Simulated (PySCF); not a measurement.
**From one method to the next for KO**

What do other methods print for KO?

Program: PySCF 2.14.0. Level of theory: each script names its method and basis. These are calculated values, not measurements.

4 further runs of the same task are left out: 4 that didn't finish.

## 1. The system as given

KO: 2 atoms, charge 0, spin multiplicity 2.

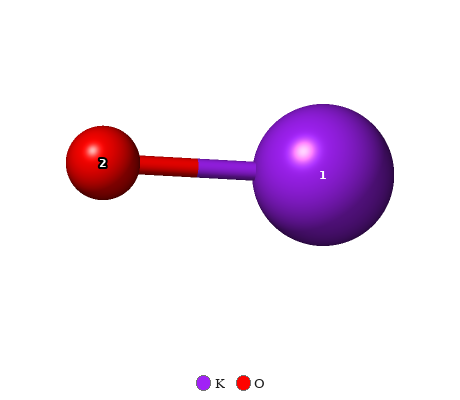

The starting geometry (potassium purple, oxygen red); atoms are numbered from 1 in the order of the file.

## 2. Base script

input.py reads:

```python
from pyscf import gto, scf, mp

mol = gto.M(
    atom='K 0 0 0; O 0 0 2.367',
    basis='def2-svpd',
    charge=0,
    spin=1,
    symmetry=True,
    verbose=4,
)
mf = scf.UHF(mol)
mf.kernel()
mp.MP2(mf, frozen=6).kernel()
mf.dip_moment()
print('orbital energies (hartree):', [e[max(0, n-3):n+3].round(4) for e, n in zip(mf.mo_energy, mol.nelec)])
```

Launch:

```sh
$ OMP_NUM_THREADS=1 python input.py
```

The log of the run, shortened:

```text
[lines on the frontier levels of each cycle are left out]
PySCF version 2.14.0

[INPUT] verbose = 4
[INPUT] num. atoms = 2
[INPUT] num. electrons = 27
[INPUT] charge = 0
[INPUT] spin (= nelec alpha-beta = 2S) = 1
[INPUT] symmetry True subgroup None
[INPUT] Mole.unit = angstrom
[INPUT] Symbol           X                Y                Z      unit          X                Y                Z       unit  Magmom
[INPUT]  1 K      0.000000000000   0.000000000000   0.000000000000 AA    0.000000000000   0.000000000000   0.000000000000 Bohr   0.0
[INPUT]  2 O      0.000000000000   0.000000000000   2.367000000000 AA    0.000000000000   0.000000000000   4.472981736846 Bohr   0.0

nuclear repulsion = 33.9818065314069
point group symmetry = Coov
symmetry origin: [0.         0.         1.32532792]
symmetry axis x: [1. 0. 0.]
symmetry axis y: [0. 1. 0.]
symmetry axis z: [0. 0. 1.]
num. orbitals of irrep A1 = 20
num. orbitals of irrep E1x = 11
num. orbitals of irrep E1y = 11
num. orbitals of irrep E2x = 4
num. orbitals of irrep E2y = 4
number of shells = 20
number of NR pGTOs = 87
number of NR cGTOs = 50
basis = def2-svpd
ecp = {}

******** <class 'pyscf.scf.uhf_symm.SymAdaptedUHF'> ********
method = SymAdaptedUHF
initial guess = minao
damping factor = 0
level_shift factor = 0
DIIS = <class 'pyscf.scf.diis.CDIIS'>
diis_start_cycle = 1
diis_space = 8
diis_damp = 0
SCF conv_tol = 1e-09
SCF conv_tol_grad = None
SCF max_cycles = 50
direct_scf = True
direct_scf_tol = 1e-13
number electrons alpha = 14  beta = 13
Freeze 0 electrons in irreps []
    27 free electrons in irreps A1 E1x E1y E2x E2y
Set gradient conv threshold to 3.16228e-05
init E= -673.275792279484

cycle= 1 E= -673.784094801769  delta_E= -0.508  |g|= 0.313  |ddm|= 0.987
cycle= 2 E= -673.823140686053  delta_E= -0.039  |g|= 0.192  |ddm|= 0.372
cycle= 3 E= -673.838363193868  delta_E= -0.0152  |g|= 0.0255  |ddm|= 0.13
cycle= 4 E= -673.839087978766  delta_E= -0.000725  |g|= 0.0103  |ddm|= 0.0341
cycle= 5 E= -673.839288820333  delta_E= -0.000201  |g|= 0.0053  |ddm|= 0.0194
cycle= 6 E= -673.839367497137  delta_E= -7.87e-05  |g|= 0.00216  |ddm|= 0.0154
cycle= 7 E= -673.83938251627  delta_E= -1.5e-05  |g|= 0.000707  |ddm|= 0.00742
cycle= 8 E= -673.839383989807  delta_E= -1.47e-06  |g|= 0.000145  |ddm|= 0.00262
cycle= 9 E= -673.839384025894  delta_E= -3.61e-08  |g|= 4.33e-05  |ddm|= 0.000395
cycle= 10 E= -673.839384028555  delta_E= -2.66e-09  |g|= 1.55e-05  |ddm|= 6.39e-05
cycle= 11 E= -673.839384028903  delta_E= -3.48e-10  |g|= 1.94e-06  |ddm|= 2.93e-05
Extra cycle  E= -673.839384028905  delta_E= -2.73e-12  |g|= 8.11e-07  |ddm|= 2.84e-06
converged SCF energy = -673.839384028905  <S^2> = 0.76346342  2S+1 = 2.0134184

******** <class 'pyscf.mp.ump2.UMP2'> ********
nocc = (np.int64(8), np.int64(7)), nmo = (44, 44)
frozen orbitals 6
E(UMP2) = -674.054137820807  E_corr = -0.21475379190116
E(SCS-UMP2) = -674.046673865674  E_corr = -0.207289836768122
E_corr(same-spin) = -0.0581708232845425
E_corr(oppo-spin) = -0.156582968616617
Dipole moment(X, Y, Z, Debye):  0.00000,  0.00000, -9.93763
orbital energies (hartree): [array([-0.4543, -0.3555, -0.3555, -0.0113,  0.027 ,  0.027 ]), array([-0.899 , -0.2965, -0.2965, -0.0116,  0.0272,  0.0272])]
```

It took 1.5 s on 1 thread of Arm Neoverse N1, shared host; peak memory 0.12 GiB.

It gives: E(SCF) = -673.839384 Eh, 11 cycles, E(MP2) − E(SCF) = -0.21475 Eh, ⟨S²⟩ = 0.763, μ = 9.94 D (of the SCF density).

The bond length is a typed value, not an optimised one.

## 3. Camb3lyp (UKS)

Run 1 changes functional: none (Hartree–Fock) → camb3lyp; SCF type: UHF → UKS; step after the SCF: mp2 → analyze.

input.py reads:

```python
from pyscf import gto, dft

mol = gto.M(
    atom='K 0 0 0; O 0 0 2.367',
    basis='def2-svpd',
    charge=0,
    spin=1,
    symmetry=True,
    verbose=4,
)
mf = dft.UKS(mol, xc='camb3lyp')
mf.kernel()
mf.analyze()
print('orbital energies (hartree):', [e[max(0, n-3):n+3].round(4) for e, n in zip(mf.mo_energy, mol.nelec)])
```

Launch:

```sh
$ OMP_NUM_THREADS=1 python input.py
```

The log of the run:

```text
[lines on the frontier levels of each cycle are left out]
[... 30 set-up lines left out, the same as in an earlier log ...]
******** <class 'pyscf.dft.uks_symm.SymAdaptedUKS'> ********
method = SymAdaptedUKS
[... 13 set-up lines left out, the same as in an earlier log ...]
XC library pyscf.dft.libxc version 7.0.0
    S. Lehtola, C. Steigemann, M. J.T. Oliveira, and M. A.L. Marques.,  SoftwareX 7, 1–5 (2018)
XC functionals = camb3lyp
    T. Yanai, D. P. Tew, and N. C. Handy.,  Chem. Phys. Lett. 393, 51 (2004)
radial grids:
    Treutler-Ahlrichs [JCP 102, 346 (1995); DOI:10.1063/1.469408] (M4) radial grids
[... 1 set-up line left out, the same as in an earlier log ...]
becke partition: Becke, JCP 88, 2547 (1988); DOI:10.1063/1.454033
pruning grids: <function nwchem_prune>
grids dens level: 3
symmetrized grids: True
atomic radii adjust function: <function treutler_atomic_radii_adjust>
small_rho_cutoff = 0
[... 3 set-up lines left out, the same as in an earlier log ...]
tot grids = 34128
init E= -674.603193150284

cycle= 1 E= -674.849291022832  delta_E= -0.246  |g|= 0.416  |ddm|= 0.994

cycle= 2 E= -674.189814841654  delta_E= 0.659  |g|= 1.08  |ddm|= 1.23
cycle= 3 E= -674.937945402319  delta_E= -0.748  |g|= 0.0978  |ddm|=  1.1
cycle= 4 E= -674.944385919695  delta_E= -0.00644  |g|= 0.00471  |ddm|= 0.101
cycle= 5 E= -674.94441587974  delta_E= -3e-05  |g|= 0.00352  |ddm|= 0.0112
cycle= 6 E= -674.944422080415  delta_E= -6.2e-06  |g|= 0.00142  |ddm|= 0.00265
cycle= 7 E= -674.944423740973  delta_E= -1.66e-06  |g|= 0.000323  |ddm|= 0.00171
cycle= 8 E= -674.944423903452  delta_E= -1.62e-07  |g|= 6.81e-05  |ddm|= 0.000662
cycle= 9 E= -674.944423913892  delta_E= -1.04e-08  |g|= 2.37e-05  |ddm|= 0.000183
cycle= 10 E= -674.94442391457  delta_E= -6.77e-10  |g|= 3.21e-06  |ddm|= 4.51e-05
Extra cycle  E= -674.944423914575  delta_E= -5.34e-12  |g|= 3.54e-06  |ddm|= 5.39e-06
converged SCF energy = -674.944423914575  <S^2> = 0.75497432  2S+1 = 2.0049681
**** SCF Summaries ****
Total Energy =                        -674.944423914575054
Nuclear Repulsion Energy =              33.981806531406853
One-electron Energy =                 -996.486980211164564
Two-electron Energy =                  287.560749765182720
Two-electron Coulomb Energy =          329.596353917251008
DFT Exchange-Correlation Energy =      -42.035604152068274
TODO: total wave-function symmetry for Coov
alpha occupancy for each irrep:     A1  E1x  E1y  E2x  E2y
                                     8    3    3    0    0
beta  occupancy for each irrep:     A1  E1x  E1y  E2x  E2y
                                     7    3    3    0    0
**** MO energy ****
alpha MO #1 (A1 #1), energy= -129.871339007232 occ= 1
alpha MO #2 (A1 #2), energy= -19.1033197649475 occ= 1
alpha MO #3 (A1 #3), energy= -13.2984622285675 occ= 1
alpha MO #4 (E1x #1), energy= -10.6448945724909 occ= 1
alpha MO #5 (E1y #1), energy= -10.6448945724909 occ= 1
alpha MO #6 (A1 #4), energy= -10.6443916870022 occ= 1
alpha MO #7 (A1 #5), energy= -1.47645575235217 occ= 1
alpha MO #8 (A1 #6), energy= -0.864009361695249 occ= 1
alpha MO #9 (E1x #2), energy= -0.833264455963121 occ= 1
alpha MO #10 (E1y #2), energy= -0.833264455963121 occ= 1
alpha MO #11 (A1 #7), energy= -0.802634927795545 occ= 1
alpha MO #12 (A1 #8), energy= -0.322035774334158 occ= 1
alpha MO #13 (E1x #3), energy= -0.250074675919699 occ= 1
alpha MO #14 (E1y #3), energy= -0.250074675919699 occ= 1
alpha MO #15 (A1 #9), energy= -0.0334308285271048 occ= 0
alpha MO #16 (E1x #4), energy= 0.0148030036079438 occ= 0
alpha MO #17 (E1y #4), energy= 0.0148030036079438 occ= 0
alpha MO #18 (A1 #10), energy= 0.0288863813578861 occ= 0
alpha MO #19 (A1 #11), energy= 0.0348932353746458 occ= 0
alpha MO #20 (E1x #5), energy= 0.0855617426601136 occ= 0
alpha MO #21 (E1y #5), energy= 0.0855617426601136 occ= 0
alpha MO #22 (A1 #12), energy= 0.0913009716571302 occ= 0
alpha MO #23 (E2x #1), energy= 0.163500811929215 occ= 0
alpha MO #24 (E2y #1), energy= 0.163500811929215 occ= 0
alpha MO #25 (E1x #6), energy= 0.200401495172351 occ= 0
alpha MO #26 (E1y #6), energy= 0.200401495172351 occ= 0
alpha MO #27 (A1 #13), energy= 0.209266471026621 occ= 0
alpha MO #28 (E1x #7), energy= 0.264928645716764 occ= 0
alpha MO #29 (E1y #7), energy= 0.264928645716764 occ= 0
alpha MO #30 (A1 #14), energy= 0.287258578724741 occ= 0
alpha MO #31 (A1 #15), energy= 0.326765576540773 occ= 0
alpha MO #32 (E2x #2), energy= 0.587631142082177 occ= 0
alpha MO #33 (E2y #2), energy= 0.587631142082177 occ= 0
alpha MO #34 (A1 #16), energy= 0.58777078323235 occ= 0
alpha MO #35 (E1x #8), energy= 0.597619824774781 occ= 0
alpha MO #36 (E1y #8), energy= 0.597619824774781 occ= 0
alpha MO #37 (E2x #3), energy= 0.613475836526201 occ= 0
alpha MO #38 (E2y #3), energy= 0.613475836526201 occ= 0
alpha MO #39 (E1x #9), energy= 0.696031665776076 occ= 0
alpha MO #40 (E1y #9), energy= 0.696031665776076 occ= 0
alpha MO #41 (A1 #17), energy= 0.722701276368244 occ= 0
alpha MO #42 (E1x #10), energy= 1.28883564369533 occ= 0
alpha MO #43 (E1y #10), energy= 1.28883564369533 occ= 0
alpha MO #44 (A1 #18), energy= 1.29336689966649 occ= 0
alpha MO #45 (A1 #19), energy= 1.48691144632839 occ= 0
alpha MO #46 (A1 #20), energy= 2.98247785466857 occ= 0
alpha MO #47 (E1x #11), energy= 3.00350696367917 occ= 0
alpha MO #48 (E1y #11), energy= 3.00350696367917 occ= 0
alpha MO #49 (E2x #4), energy= 3.02506884864162 occ= 0
alpha MO #50 (E2y #4), energy= 3.02506884864162 occ= 0
beta  MO #1 (A1 #1), energy= -129.87111106795 occ= 1
beta  MO #2 (A1 #2), energy= -19.0784258569401 occ= 1
beta  MO #3 (A1 #3), energy= -13.2982182777963 occ= 1
beta  MO #4 (E1x #1), energy= -10.6447462972365 occ= 1
beta  MO #5 (E1y #1), energy= -10.6447462972365 occ= 1
beta  MO #6 (A1 #4), energy= -10.6438938493424 occ= 1
beta  MO #7 (A1 #5), energy= -1.47544038246809 occ= 1
beta  MO #8 (A1 #6), energy= -0.837575423237892 occ= 1
beta  MO #9 (E1x #2), energy= -0.8328196964117 occ= 1
beta  MO #10 (E1y #2), energy= -0.8328196964117 occ= 1
beta  MO #11 (A1 #7), energy= -0.7460878647475 occ= 1
beta  MO #12 (E1x #3), energy= -0.221369778029692 occ= 1
beta  MO #13 (E1y #3), energy= -0.221369778029692 occ= 1
beta  MO #14 (A1 #8), energy= -0.0360605667956908 occ= 0
beta  MO #15 (E1x #4), energy= 0.0151673670575931 occ= 0
beta  MO #16 (E1y #4), energy= 0.0151673670575931 occ= 0
beta  MO #17 (A1 #9), energy= 0.0225207542560577 occ= 0
beta  MO #18 (A1 #10), energy= 0.032782472719485 occ= 0
beta  MO #19 (A1 #11), energy= 0.0462980006349962 occ= 0
beta  MO #20 (E1x #5), energy= 0.0858656672760474 occ= 0
beta  MO #21 (E1y #5), energy= 0.0858656672760474 occ= 0
beta  MO #22 (A1 #12), energy= 0.0923703747725497 occ= 0
beta  MO #23 (E2x #1), energy= 0.163827246365861 occ= 0
beta  MO #24 (E2y #1), energy= 0.163827246365861 occ= 0
beta  MO #25 (E1x #6), energy= 0.204383075321339 occ= 0
beta  MO #26 (E1y #6), energy= 0.204383075321339 occ= 0
beta  MO #27 (A1 #13), energy= 0.21389825797085 occ= 0
beta  MO #28 (E1x #7), energy= 0.267395940884822 occ= 0
beta  MO #29 (E1y #7), energy= 0.267395940884822 occ= 0
beta  MO #30 (A1 #14), energy= 0.302375703067296 occ= 0
beta  MO #31 (A1 #15), energy= 0.341612544832689 occ= 0
beta  MO #32 (E2x #2), energy= 0.587332947031483 occ= 0
beta  MO #33 (E2y #2), energy= 0.587332947031483 occ= 0
beta  MO #34 (E1x #8), energy= 0.601151204458392 occ= 0
beta  MO #35 (E1y #8), energy= 0.601151204458392 occ= 0
beta  MO #36 (A1 #16), energy= 0.603279489056574 occ= 0
beta  MO #37 (E2x #3), energy= 0.61362856322387 occ= 0
beta  MO #38 (E2y #3), energy= 0.61362856322387 occ= 0
beta  MO #39 (E1x #9), energy= 0.704330813171812 occ= 0
beta  MO #40 (E1y #9), energy= 0.704330813171812 occ= 0
beta  MO #41 (A1 #17), energy= 0.729910859305722 occ= 0
beta  MO #42 (E1x #10), energy= 1.30650083193569 occ= 0
beta  MO #43 (E1y #10), energy= 1.30650083193569 occ= 0
beta  MO #44 (A1 #18), energy= 1.37280946242834 occ= 0
beta  MO #45 (A1 #19), energy= 1.52283556952397 occ= 0
beta  MO #46 (E2x #4), energy= 3.04253384890827 occ= 0
beta  MO #47 (E2y #4), energy= 3.04253384890827 occ= 0
beta  MO #48 (E1x #11), energy= 3.08085742451459 occ= 0
beta  MO #49 (E1y #11), energy= 3.08085742451459 occ= 0
beta  MO #50 (A1 #20), energy= 3.08674575495331 occ= 0
 ** Mulliken pop alpha/beta on meta-lowdin orthogonal AOs **
 ** Mulliken pop       alpha | beta **
pop of  0 K 1s        1.00000 | 1.00000
pop of  0 K 2s        0.99995 | 0.99995
pop of  0 K 3s        0.99955 | 0.99950
pop of  0 K 4s        0.02151 | 0.01880
pop of  0 K 5s        0.00030 | 0.00007
pop of  0 K 2px       1.00000 | 1.00000
pop of  0 K 2py       1.00000 | 1.00000
pop of  0 K 2pz       0.99998 | 0.99998
pop of  0 K 3px       0.99970 | 0.99970
pop of  0 K 3py       0.99970 | 0.99970
pop of  0 K 3pz       0.99910 | 0.99908
pop of  0 K 4px       0.00143 | 0.00291
pop of  0 K 4py       0.00143 | 0.00291
pop of  0 K 4pz       0.00015 | 0.00032
pop of  0 K 5px       0.00039 | 0.00058
pop of  0 K 5py       0.00039 | 0.00058
pop of  0 K 5pz       0.00005 | 0.00011
pop of  0 K 3dxy      0.00000 | 0.00000
pop of  0 K 3dyz      0.00057 | 0.00064
pop of  0 K 3dz^2     0.00187 | 0.00023
pop of  0 K 3dxz      0.00057 | 0.00064
pop of  0 K 3dx2-y2    0.00000 | 0.00000
pop of  0 K 4dxy      0.00000 | 0.00000
pop of  0 K 4dyz      0.00460 | 0.00645
pop of  0 K 4dz^2     0.00259 | 0.00066
pop of  0 K 4dxz      0.00460 | 0.00645
pop of  0 K 4dx2-y2    0.00000 | 0.00000
pop of  1 O 1s        0.99998 | 0.99999
pop of  1 O 2s        0.98221 | 0.97709
pop of  1 O 3s        0.00140 | 0.00270
pop of  1 O 4s        0.00006 | 0.00004
pop of  1 O 2px       0.97815 | 0.96411
pop of  1 O 2py       0.97815 | 0.96411
pop of  1 O 2pz       0.98753 | 0.00125
pop of  1 O 3px       0.01298 | 0.02220
pop of  1 O 3py       0.01298 | 0.02220
pop of  1 O 3pz       0.00282 | 0.00009
pop of  1 O 4px       0.00126 | 0.00224
pop of  1 O 4py       0.00126 | 0.00224
pop of  1 O 4pz       0.00006 | 0.00008
pop of  1 O 3dxy      0.00000 | 0.00000
pop of  1 O 3dyz      0.00032 | 0.00046
pop of  1 O 3dz^2     0.00069 | 0.00002
pop of  1 O 3dxz      0.00032 | 0.00046
pop of  1 O 3dx2-y2    0.00000 | 0.00000
pop of  1 O 4dxy      0.00000 | 0.00000
pop of  1 O 4dyz      0.00059 | 0.00073
pop of  1 O 4dz^2     0.00020 | 0.00004
pop of  1 O 4dxz      0.00059 | 0.00073
pop of  1 O 4dx2-y2    0.00000 | 0.00000
In total            14.00000 | 13.00000
 ** Mulliken atomic charges   ( Nelec_alpha | Nelec_beta ) **
charge of  0K =      0.92232  (     9.03844      9.03924 )
charge of  1O =     -0.92232  (     4.96156      3.96076 )
Dipole moment(X, Y, Z, Debye):  0.00000,  0.00000, -9.69982
orbital energies (hartree): [array([-0.322 , -0.2501, -0.2501, -0.0334,  0.0148,  0.0148]), array([-0.7461, -0.2214, -0.2214, -0.0361,  0.0152,  0.0152])]
```

It took 5.1 s on 1 thread of Arm Neoverse N1, shared host.

Result: E(SCF) = -674.944424 Eh, 10 cycles, ⟨S²⟩ = 0.755, μ = 9.70 D.

## 4. RHF

Run 2 changes SCF type: UHF → RHF.

input.py reads:

```python
from pyscf import gto, scf, mp

mol = gto.M(
    atom='K 0 0 0; O 0 0 2.367',
    basis='def2-svpd',
    charge=0,
    spin=1,
    symmetry=True,
    verbose=4,
)
mf = scf.RHF(mol)
mf.kernel()
mp.MP2(mf, frozen=6).kernel()
mf.dip_moment()
print('orbital energies (hartree):', mf.mo_energy[..., max(0, mol.nelec[1]-3):mol.nelec[0]+3].round(4))
```

Launch:

```sh
$ OMP_NUM_THREADS=1 python input.py
```

The log of the run, shortened:

```text
[lines on the frontier levels of each cycle are left out]
[... 30 set-up lines left out, the same as in an earlier log ...]
******** <class 'pyscf.scf.hf_symm.SymAdaptedROHF'> ********
method = SymAdaptedROHF
[... 12 set-up lines left out, the same as in an earlier log ...]
num. doubly occ = 13  num. singly occ = 1
[... 3 set-up lines left out, the same as in an earlier log ...]
init E= -673.275792279484
cycle= 1 E= -673.784094801769  delta_E= -0.508  |g|= 0.398  |ddm|= 0.987
cycle= 2 E= -673.796883680991  delta_E= -0.0128  |g|= 0.307  |ddm|= 1.06
cycle= 3 E= -673.824705119209  delta_E= -0.0278  |g|= 0.0635  |ddm|= 1.43
cycle= 4 E= -673.830933059468  delta_E= -0.00623  |g|= 0.0452  |ddm|= 0.989
cycle= 5 E= -673.831800469559  delta_E= -0.000867  |g|= 0.0349  |ddm|= 0.484
cycle= 6 E= -673.834603922558  delta_E= -0.0028  |g|= 0.015  |ddm|= 0.139
cycle= 7 E= -673.834983221914  delta_E= -0.000379  |g|= 0.00669  |ddm|= 0.11
cycle= 8 E= -673.835035524108  delta_E= -5.23e-05  |g|= 0.0046  |ddm|= 0.0803
cycle= 9 E= -673.835086083244  delta_E= -5.06e-05  |g|= 0.000892  |ddm|= 0.0289
cycle= 10 E= -673.835087366665  delta_E= -1.28e-06  |g|= 0.000471  |ddm|= 0.0111
cycle= 11 E= -673.835087876249  delta_E= -5.1e-07  |g|= 9.19e-05  |ddm|= 0.00369
cycle= 12 E= -673.835087890129  delta_E= -1.39e-08  |g|= 2.35e-05  |ddm|= 0.000586
cycle= 13 E= -673.835087890476  delta_E= -3.47e-10  |g|= 5.68e-06  |ddm|= 0.000187
Extra cycle  E= -673.835087890466  delta_E= 9.55e-12  |g|= 4.9e-06  |ddm|= 9.77e-05
converged SCF energy = -673.835087890466

WARN: RMP2 method does not support ROHF method. ROHF object is converted to UHF object and UMP2 method is called.

******** <class 'pyscf.mp.ump2.UMP2'> ********
nocc = (np.int64(8), np.int64(7)), nmo = (44, 44)
frozen orbitals 6
E(UMP2) = -674.050993603336  E_corr = -0.215905712869252
E(SCS-UMP2) = -674.043559395179  E_corr = -0.208471504712654
E_corr(same-spin) = -0.0584023277659026
E_corr(oppo-spin) = -0.15750338510335
Dipole moment(X, Y, Z, Debye):  0.00000,  0.00000, -9.94383
orbital energies (hartree): [-0.9316 -0.325  -0.325  -0.0647 -0.0111  0.0271  0.0271]
```

Wall time 1.5 s (1 thread of Arm Neoverse N1, shared host).

Result: E(SCF) = -673.835088 Eh (+0.1169 eV from the base), 13 cycles, E(MP2) − E(SCF) = -0.21591 Eh, μ = 9.94 D (of the SCF density).

On these ROHF orbitals the MP2 class gives a UMP2 expression without the singles term, not ROMP2.

## 5. Stability test

Run 3 changes step after the SCF: mp2 → stability; point-group symmetry: on → off.

input.py: that of step 2 with these lines changed.

```diff
@@ -1,2 +1,2 @@
-from pyscf import gto, scf, mp
+from pyscf import gto, scf
 
@@ -7,3 +7,2 @@
     spin=1,
-    symmetry=True,
     verbose=4,
@@ -12,3 +11,3 @@
 mf.kernel()
-mp.MP2(mf, frozen=6).kernel()
+mf.stability(internal=True, external=True)
 mf.dip_moment()
```

Launch:

```sh
$ OMP_NUM_THREADS=1 python input.py
```

The log of the run:

```text
[... 7 set-up lines left out, the same as in an earlier log ...]
[INPUT] symmetry False subgroup None
[... 12 set-up lines left out, the same as in an earlier log ...]
******** <class 'pyscf.scf.uhf.UHF'> ********
method = UHF
[... 14 set-up lines left out, the same as in an earlier log ...]
init E= -673.275792279484
[... the frontier-level lines of each cycle are left out ...]

cycle= 1 E= -673.784094801768  delta_E= -0.508  |g|= 0.313  |ddm|= 0.987
cycle= 2 E= -673.823140686052  delta_E= -0.039  |g|= 0.192  |ddm|= 0.372
cycle= 3 E= -673.838363193868  delta_E= -0.0152  |g|= 0.0255  |ddm|= 0.13
cycle= 4 E= -673.839087978766  delta_E= -0.000725  |g|= 0.0103  |ddm|= 0.0341
cycle= 5 E= -673.839288820333  delta_E= -0.000201  |g|= 0.0053  |ddm|= 0.0194
cycle= 6 E= -673.839367497137  delta_E= -7.87e-05  |g|= 0.00216  |ddm|= 0.0154
cycle= 7 E= -673.83938251627  delta_E= -1.5e-05  |g|= 0.000707  |ddm|= 0.00742
cycle= 8 E= -673.839383989806  delta_E= -1.47e-06  |g|= 0.000145  |ddm|= 0.00262
cycle= 9 E= -673.839384025893  delta_E= -3.61e-08  |g|= 4.33e-05  |ddm|= 0.000395
cycle= 10 E= -673.839384028555  delta_E= -2.66e-09  |g|= 1.55e-05  |ddm|= 6.39e-05
cycle= 11 E= -673.839384028903  delta_E= -3.48e-10  |g|= 1.94e-06  |ddm|= 2.93e-05
Extra cycle  E= -673.839384028906  delta_E= -2.96e-12  |g|= 8.11e-07  |ddm|= 2.84e-06
converged SCF energy = -673.839384028906  <S^2> = 0.76346342  2S+1 = 2.0134184
uhf_internal: lowest eigs of H = [-0.0048329  -0.00483116  0.31749593]
<class 'pyscf.scf.uhf.UHF'> wavefunction has an internal instability
uhf_real2complex: lowest eigs of H = [0.00819433 0.00819562 0.16180491]
<class 'pyscf.scf.uhf.UHF'> wavefunction is stable in the real -> complex stability analysis
uhf_external: lowest eigs of H = [9.71657668e-05 1.90613128e-03 1.55857155e-01]
<class 'pyscf.scf.uhf.UHF'> wavefunction is stable in the UHF/UKS -> GHF/GKS stability analysis
Dipole moment(X, Y, Z, Debye):  0.00000,  0.00000, -9.93763
orbital energies (hartree): [array([-0.4543, -0.3555, -0.3555, -0.0113,  0.027 ,  0.027 ]), array([-0.899 , -0.2965, -0.2965, -0.0116,  0.0272,  0.0272])]
```

It took 2.5 s on 1 thread of Arm Neoverse N1, shared host.

Result: E(SCF) = -673.839384 Eh (no change), 11 cycles, ⟨S²⟩ = 0.763, μ = 9.94 D, internal unstable; real -> complex stable; UHF/UKS -> GHF/GKS stable.

A lower solution of the same kind exists, so this energy is an upper bound.

(Part 1 of 2 ends here.)
